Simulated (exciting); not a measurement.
# X-ray absorption near the Si K edge of SiO₂: the core exciton

Quartz (SiO₂), trigonal, space group P3₁21 (No. 152), with a = 4.916 Å and c = 5.409 Å. The absorbing Si atom has four O at 1.61 Å as nearest neighbours. The Si K edge comes from the Bethe–Salpeter equation on LDA bands in exciting, an all-electron program, with 38 empty bands on 3 × 3 × 3 k-points and a Lorentzian half width of 0.45 eV. The curves differ in how much of the interaction between the excited electron and the core hole they keep.

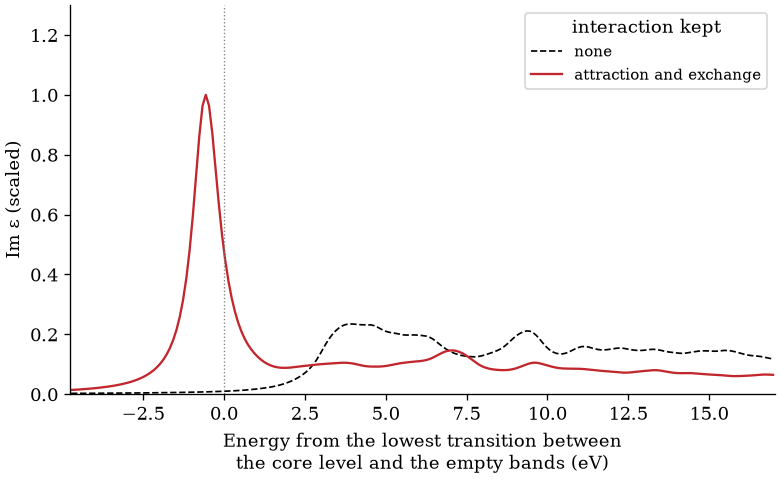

In the range drawn the curve without any interaction is highest at 3.9 eV, the one with the full interaction at −0.6 eV. Of the absorption drawn, the part below 3 eV rises from 6 to 56 %: the attraction between the electron and the hole moves weight down. The maximum at −0.6 eV lies under the onset: there the electron is bound to the core hole. On 27 k-points such energies aren't converged. Small wiggles at higher energy come partly from the coarse mesh. Absolute edge energies aren't given, since Kohn–Sham levels miss them by far.

Values given without a source come from calculations.

Wall times in the study that this comes from, which may hold more runs than are used here (exciting, LDA, LAPW, SiO2, 9 atoms, k-mesh 3×3×3), on shared hosts:

| run | empty bands | hardware | runs | wall time |
| --- | --- | --- | --- | --- |
| SCF | – | 4 MPI ranks of Arm Neoverse V2 | 2 | 6.8 to 9.6 min each |
| core-level BSE | 38 | 4 MPI ranks of Arm Neoverse V2 | 1 | 20 min |
| independent-particle core spectrum, from stored matrix elements | 38 | 4 threads of Arm Neoverse V2 | 1 | 1.5 s |

Each time is that of one step. Some steps read the files of earlier runs, which need not all be listed here.
